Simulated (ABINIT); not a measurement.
## A GW chain in ABINIT: LiTaO3 (R3c)

Wanted: ground state, empty states, screening and self-energy for LiTaO3 (R3c).

Method: PBE and many-body steps on it, plane waves, in ABINIT 10.8.3.

## (1) The starting structure

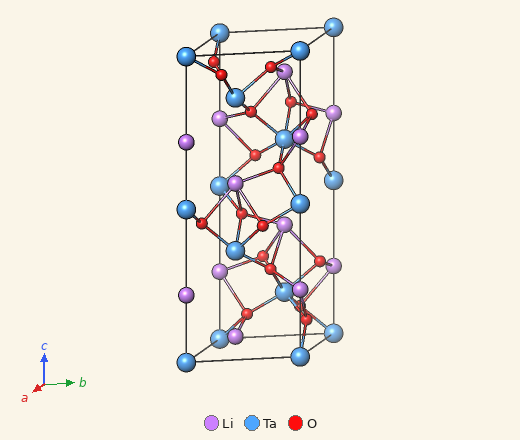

The starting structure, seen slightly off an axis (lithium purple, tantalum blue, oxygen red). This picture shows the conventional cell, with its axes. Bonds to atoms that aren't drawn are left out. Some periodic images of atoms are drawn too.

Coordinates:

```cif
data_structure
_symmetry_space_group_name_H-M 'P 1'
_symmetry_Int_Tables_number 1
_cell_length_a 5.4738
_cell_length_b 5.4738
_cell_length_c 5.4738
_cell_angle_alpha 56.171
_cell_angle_beta 56.171
_cell_angle_gamma 56.171
_cell_volume 105.69
loop_
_atom_site_label
_atom_site_type_symbol
_atom_site_fract_x
_atom_site_fract_y
_atom_site_fract_z
_atom_site_occupancy
Li1 Li 0.28080 0.28080 0.28080 1
Li2 Li 0.78080 0.78080 0.78080 1
Ta3 Ta 0.00090 0.00090 0.00090 1
Ta4 Ta 0.50090 0.50090 0.50090 1
O5 O 0.11927 0.36370 0.72643 1
O6 O 0.72643 0.11927 0.36370 1
O7 O 0.36370 0.72643 0.11927 1
O8 O 0.22643 0.86370 0.61927 1
O9 O 0.86370 0.61927 0.22643 1
O10 O 0.61927 0.22643 0.86370 1
```

The cell and positions come from the Crystallography Open Database and are kept as given unless a step says otherwise.

## (2) Ground state

This step: ABINIT 10.8.3; DFT, PBE with spin-orbit coupling, plane waves, norm-conserving pseudopotentials.

The ground-state density comes first.

File run.abi:

```
acell 3*1.0 Angstrom
rprim 
  2.576999999999 1.487831643701 4.594333333300
  -2.576999999999 1.487831643701 4.594333333300
  0.000000000000 -2.975663287402 4.594333333300
ntypat 3
znucl 3 73 8
natom 10
typat 1 1 2 2 3 3 3 3 3 3
xred 
  0.280800000000 0.280800000000 0.280800000000
  0.780800000000 0.780800000000 0.780800000000
  0.000900000000 0.000900000000 0.000900000000
  0.500900000000 0.500900000000 0.500900000000
  0.119270000000 0.363700000000 0.726430000000
  0.726430000000 0.119270000000 0.363700000000
  0.363700000000 0.726430000000 0.119270000000
  0.226430000000 0.863700000000 0.619270000000
  0.863700000000 0.619270000000 0.226430000000
  0.619270000000 0.226430000000 0.863700000000
pp_dirpath "pseudos"
pseudos "Li.upf, Ta.upf, O.upf"
ecut 36
nspinor 2
ngkpt 4 4 4
nshiftk 1
shiftk 0 0 0
kptopt 1
chksymbreak 0
nband 86
occopt 1
tolvrs 1e-10
nstep 60
prtwf 0
optforces 0
optstress 0
indata_prefix "in"
outdata_prefix "out"
tmpdata_prefix "tmp"
```

Launch:

```sh
OMP_NUM_THREADS=1 mpirun -n 8 abinit run.abi > log
```

Numbers of over 12 decimals in the logs are rounded to 6 here.

Output:

```text
.Version 10.8.3 of ABINIT. v10.8.2 released Aug 2026.

 Symmetries : space group R3 c (#161); Bravais hR (rhombohedral)
================================================================================
 Values of the parameters that define the memory need of the present run
     intxc =       0    ionmov =       0      iscf =       7    lmnmax =      26
     lnmax =      26     mgfft =      60  mpssoang =       7    mqgrid =    3001
     natom =      10  nloc_mem =       1    nspden =       1   nspinor =       2
    nsppol =       1      nsym =       6    n1xccc =    2501    ntypat =       3
    occopt =       1   xclevel =       2
-    mband =          86        mffmem =           1         mkmem =           2
       mpw =        7373          nfft =      216000          nkpt =          13
================================================================================
  Rough estimation (10% accuracy) of disk space for files :
================================================================================

--------------------------------------------------------------------------------
------------- Echo of variables that govern the present computation ------------
--------------------------------------------------------------------------------
 -outvars: echo values of preprocessed input variables --------
            acell      1.8897261259E+00  1.8897261259E+00  1.8897261259E+00 Bohr

      chksymbreak           0
             ecut      3.60000000E+01 Hartree
-          fftalg         312

              ixc     -101130
              kpt      0.00000000E+00  0.00000000E+00  0.00000000E+00
                       2.50000000E-01  0.00000000E+00  0.00000000E+00
                       5.00000000E-01  0.00000000E+00  0.00000000E+00
                       2.50000000E-01  2.50000000E-01  0.00000000E+00
                       5.00000000E-01  2.50000000E-01  0.00000000E+00
                      -2.50000000E-01  2.50000000E-01  0.00000000E+00
                       5.00000000E-01  5.00000000E-01  0.00000000E+00
                       2.50000000E-01  2.50000000E-01  2.50000000E-01
                       5.00000000E-01  2.50000000E-01  2.50000000E-01
                      -2.50000000E-01  2.50000000E-01  2.50000000E-01
                       5.00000000E-01  5.00000000E-01  2.50000000E-01
[...]
kptrlatt        4    0    0      0    4    0      0    0    4
          kptrlen      3.89585938E+01
P           mkmem           2
            natom          10
            nband          86
            ngfft          60      60      60
             nkpt          13
          nspinor           2
            nstep          60
             nsym           6
           ntypat           3
              occ      1.000000  1.000000  1.000000  1.000000  1.000000  1.000000
                       1.000000  1.000000  1.000000  1.000000  1.000000  1.000000
                       1.000000  1.000000  1.000000  1.000000  1.000000  1.000000
                       1.000000  1.000000  1.000000  1.000000  1.000000  1.000000
                       1.000000  1.000000  1.000000  1.000000  1.000000  1.000000
                       1.000000  1.000000  1.000000  1.000000  1.000000  1.000000
                       1.000000  1.000000  1.000000  1.000000  1.000000  1.000000
                       1.000000  1.000000  1.000000  1.000000  1.000000  1.000000
                       1.000000  1.000000  1.000000  1.000000  1.000000  1.000000
                       1.000000  1.000000  1.000000  1.000000  1.000000  1.000000
                       1.000000  1.000000  1.000000  1.000000  1.000000  1.000000
                       1.000000  1.000000  0.000000  0.000000  0.000000  0.000000
                       0.000000  0.000000  0.000000  0.000000  0.000000  0.000000
                       0.000000  0.000000  0.000000  0.000000  0.000000  0.000000
                       0.000000  0.000000
        optforces           0
        optstress           0
            prtwf           0
            rprim      2.5770000000E+00  1.4878316437E+00  4.5943333333E+00
[...]
spgroup         161

           tolvrs      1.00000000E-10

             xred      2.8080000000E-01  2.8080000000E-01  2.8080000000E-01
[...]
znucl        3.00000   73.00000    8.00000

================================================================================

 chkinp: Checking input parameters for consistency.

================================================================================
== DATASET  1 ==================================================================
-   mpi_nproc: 8, omp_nthreads: 1 (-1 if OMP is not activated)
-    --> not optimal distribution: autoparal keyword recommended in input file <--

--- !DatasetInfo
iteration_state: {dtset: 1, }
dimensions: {natom: 10, nkpt: 13, mband: 86, nsppol: 1, nspinor: 2, nspden: 1, mpw: 7373, }
cutoff_energies: {ecut:  36.0, pawecutdg:  -1.0, }
electrons: {nelect:   6.80000000E+01, charge:   0.00000000E+00, occopt:   1.00000000E+00, tsmear:   1.00000000E-02, }

 Real(R)+Recip(G) space primitive vectors, cartesian coordinates (Bohr,Bohr^-1):
 R(1)=  4.8698242  2.8115943  8.6820317  G(1)=  0.1026731  0.0592783  0.0383935
 R(2)= -4.8698242  2.8115943  8.6820317  G(2)= -0.1026731  0.0592783  0.0383935
[...]
================================================================================

--- !BeginCycle
iteration_state: {dtset: 1, }
solver: {iscf: 7, nstep: 60, nline: 4, wfoptalg: 0, }
tolerances: {tolvrs: 1.00E-10, }

     iter   Etot(hartree)      deltaE(h)  residm     vres2
 ETOT  1  -243.59105185775    -2.436E+02 9.938E-02 4.372E+03
 ETOT  2  -242.08067692279     1.510E+00 4.626E-02 1.164E+04
 ETOT  3  -244.58326310996    -2.503E+00 1.991E-02 2.357E+02
 ETOT  4  -244.60451004086    -2.125E-02 1.863E-02 1.001E+02
 ETOT  5  -244.61363874638    -9.129E-03 7.950E-03 1.183E+01
 ETOT  6  -244.61612271755    -2.484E-03 3.540E-03 4.389E-01
 ETOT  7  -244.61618543542    -6.272E-05 2.505E-03 2.652E-02
 ETOT  8  -244.61619148551    -6.050E-06 2.275E-03 1.374E-03
 ETOT  9  -244.61619163729    -1.518E-07 3.323E-03 4.316E-05
 ETOT 10  -244.61619164505    -7.763E-09 2.036E-03 4.290E-06
 ETOT 11  -244.61619164563    -5.865E-10 2.029E-03 1.060E-07
 ETOT 12  -244.61619164564    -3.581E-12 9.550E-04 3.600E-09
 ETOT 13  -244.61619164564    -9.948E-13 7.279E-04 5.030E-11

 At SCF step   13       vres2   =  5.03E-11 < tolvrs=  1.00E-10 =>converged.

--- !ResultsGS
iteration_state: {dtset: 1, }
comment   : Summary of ground state results
lattice_vectors:
- [  4.8698242,   2.8115943,   8.6820317, ]
- [ -4.8698242,   2.8115943,   8.6820317, ]
- [  0.0000000,  -5.6231887,   8.6820317, ]
lattice_lengths: [  10.34398,   10.34398,   10.34398, ]
lattice_angles: [ 56.171,  56.171,  56.171, ] # degrees, (23, 13, 12)
lattice_volume:   7.1324472E+02
convergence: {deltae: -9.948E-13, res2:  5.030E-11, residm:  7.279E-04, diffor:  0.000E+00, }
etotal    :  -2.44616192E+02
entropy   :   0.00000000E+00
fermie    :   1.58382927E-01
cartesian_stress_tensor: null
pressure_GPa: null
xred      :
- [  2.8080E-01,   2.8080E-01,   2.8080E-01, Li]
- [  7.8080E-01,   7.8080E-01,   7.8080E-01, Li]
- [  9.0000E-04,   9.0000E-04,   9.0000E-04, Ta]
- [  5.0090E-01,   5.0090E-01,   5.0090E-01, Ta]
- [  1.1927E-01,   3.6370E-01,   7.2643E-01,  O]
- [  7.2643E-01,   1.1927E-01,   3.6370E-01,  O]
- [  3.6370E-01,   7.2643E-01,   1.1927E-01,  O]
- [  2.2643E-01,   8.6370E-01,   6.1927E-01,  O]
- [  8.6370E-01,   6.1927E-01,   2.2643E-01,  O]
- [  6.1927E-01,   2.2643E-01,   8.6370E-01,  O]
cartesian_forces: null
force_length_stats: {min: null, max: null, mean: null, }

 Integrated electronic density in atomic spheres:
 ------------------------------------------------
 Atom  Sphere_radius  Integrated_density
[...]
================================================================================

 ----iterations are completed or convergence reached----

 Mean square residual over all n,k,spin=   15.189E-07; max=  72.793E-05
 reduced coordinates (array xred) for   10 atoms
[...]
0.726430000000      0.119270000000      0.363700000000
       0.363700000000      0.726430000000      0.119270000000
       0.226430000000      0.863700000000      0.619270000000
       0.863700000000      0.619270000000      0.226430000000
       0.619270000000      0.226430000000      0.863700000000
 rms dE/dt=  0.0000E+00; max dE/dt=  0.0000E+00; dE/dt below (all hartree)
    1       0.000000000000      0.000000000000      0.000000000000
    2       0.000000000000      0.000000000000      0.000000000000
    3       0.000000000000      0.000000000000      0.000000000000
    4       0.000000000000      0.000000000000      0.000000000000
    5       0.000000000000      0.000000000000      0.000000000000
    6       0.000000000000      0.000000000000      0.000000000000
    7       0.000000000000      0.000000000000      0.000000000000
    8       0.000000000000      0.000000000000      0.000000000000
    9       0.000000000000      0.000000000000      0.000000000000
   10       0.000000000000      0.000000000000      0.000000000000

 cartesian coordinates (angstrom) at end:
[...]
6      1.564651     0.176010     5.556387
    7     -0.934755     1.267023     5.556387
    8     -1.642245    -0.220809     7.853553
    9      0.629896     1.532630     7.853553
   10      1.012349    -1.311821     7.853553
 length scales=  1.889726125908  1.889726125908  1.889726125908 bohr
              =  1.000000000000  1.000000000000  1.000000000000 angstroms
 prteigrs : about to open file out_EIG
 Fermi (or HOMO) energy (hartree) =   0.15838   Average Vxc (hartree)=  -0.40486
 Eigenvalues (hartree) for nkpt=  13  k points:
 kpt#   1, nband= 86, wtk=  0.01563, kpt=  0.0000  0.0000  0.0000 (reduced coord)
  -2.29338   -2.29338   -2.29321   -2.29321   -1.40776   -1.40776   -1.40767   -1.40767
  -1.29965   -1.29965   -1.29788   -1.29788   -0.98749   -0.98749   -0.98643   -0.98643
  -0.98127   -0.98127   -0.97966   -0.97966   -0.47836   -0.47836   -0.44605   -0.44605
  -0.44527   -0.44527   -0.41778   -0.41778   -0.40143   -0.40143   -0.39720   -0.39720
  -0.01528   -0.01528   -0.01254   -0.01254   -0.01212   -0.01212    0.00017    0.00017
   0.00258    0.00258    0.01191    0.01191    0.05955    0.05955    0.08249    0.08249
   0.08415    0.08415    0.11087    0.11087    0.13017    0.13017    0.13339    0.13339
   0.13448    0.13448    0.14028    0.14028    0.14084    0.14084    0.14498    0.14498
   0.15723    0.15723    0.15832    0.15832    0.29932    0.29932    0.30326    0.30326
   0.31853    0.31853    0.37360    0.37360    0.38101    0.38101    0.40182    0.40182
   0.41687    0.41687    0.49009    0.49009    0.49145    0.49145
 prteigrs : prtvol=0 or 1, do not print more k-points.

--- !EnergyTerms
iteration_state     : {dtset: 1, }
comment             : Components of total free energy in Hartree
kinetic             :  1.11274977326357E+02
hartree             :  5.24410507556084E+01
xc                  : -5.82899955147859E+01
Ewald energy        : -1.64799577323242E+02
psp_core            :  8.19838912393375E+00
local_psp           : -1.77849419951164E+02
non_local_psp       : -1.55916160623465E+01
total_energy        : -2.44616191645639E+02
total_energy_eV     : -6.65634567289041E+03
band_energy         : -3.02560396645853E+01

== END DATASET(S) ==============================================================
================================================================================

 -outvars: echo values of variables after computation  --------
           etotal     -2.4461619165E+02
            nband          86
             nkpt          13
          spgroup         161
 [... the other variables as echoed above ...]

 Calculation completed.
```

Wall time 5.4 min (8 MPI ranks of AMD EPYC 7R43, shared host); peak memory 1.4 GiB.

Numbers from this step:

- total energy: -6656.3457 eV
- gap: 3.835 eV
- k of the valence top: 0.25, 0.25, 0.25
- k of the conduction bottom: 0, 0, 0
- least direct gap: 3.837 eV

The gap is indirect, with the least direct gap 0.002 eV higher.

(Continued in part 2 of 3.)

[Paths, hosts, dates, memory and timing lines, banners, echoed tables and standing remarks are left out of the program output.]

[Logs are printed without paths, hosts, clocks, repeated set-up lines and the standing remarks that a program may print on its own settings, such as how far it seeks lower states.]

[Runs of the session that timed out or met a known fault of the program may be left out.]

[Hosts, paths, dates, database ids (printed as entryN), source tags and the programs' standing remarks are cut or masked in the printed files.]

[G0W0 gaps are taken among the corrected bands and points alone; a level outside them can change the order at an edge.]

[Where the unnamed code stands beside ABINIT at settings called matched, ABINIT's density can come from a denser mesh and the files from another edition; pairs whose starting gaps differed by over 0.03 eV were left out, so agreement reads better than it is.]
